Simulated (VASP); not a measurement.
# Structure of DyN

DyN (space group I4/mmm, No. 139), with a = 3.381 Å and c = 4.852 Å. This is the relaxed structure, by LDA+U in VASP.

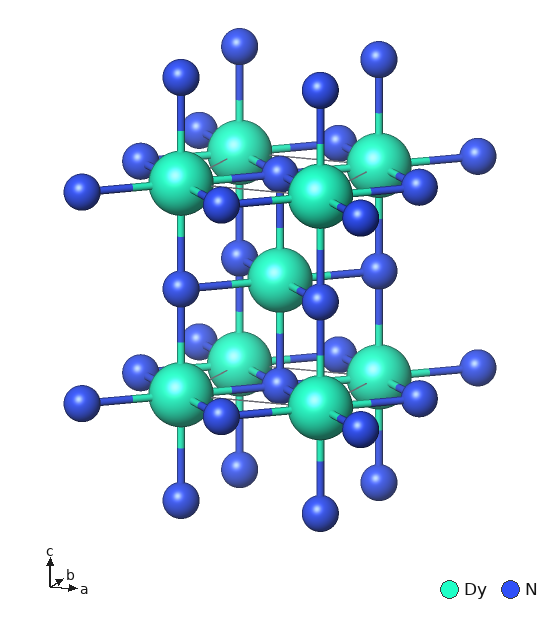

Atoms beyond the cell are drawn where they complete the neighbours of those inside.

Around each Dy lie six N, at the corners of an octahedron, 2.39–2.43 Å away. The DyN₆ octahedra share edges and corners with one another. Each N is bound to six Dy. The bonds link all atoms into one three-dimensional net.

With 2 formula units in a cell of 55.5 Å³ the density is 10.57 g/cm³. The relaxed cell's volume is 6.0 % smaller than the measured one.

Run time: 7.3 min on 4 MPI ranks of Intel Xeon Platinum 8259CL at 2.50GHz (Skylake/Cascade Lake), shared host (VASP, cell relaxation, LDA+U, spin-polarised, DyN, 4 atoms, k-mesh 7×7×5, cutoff 520 eV).
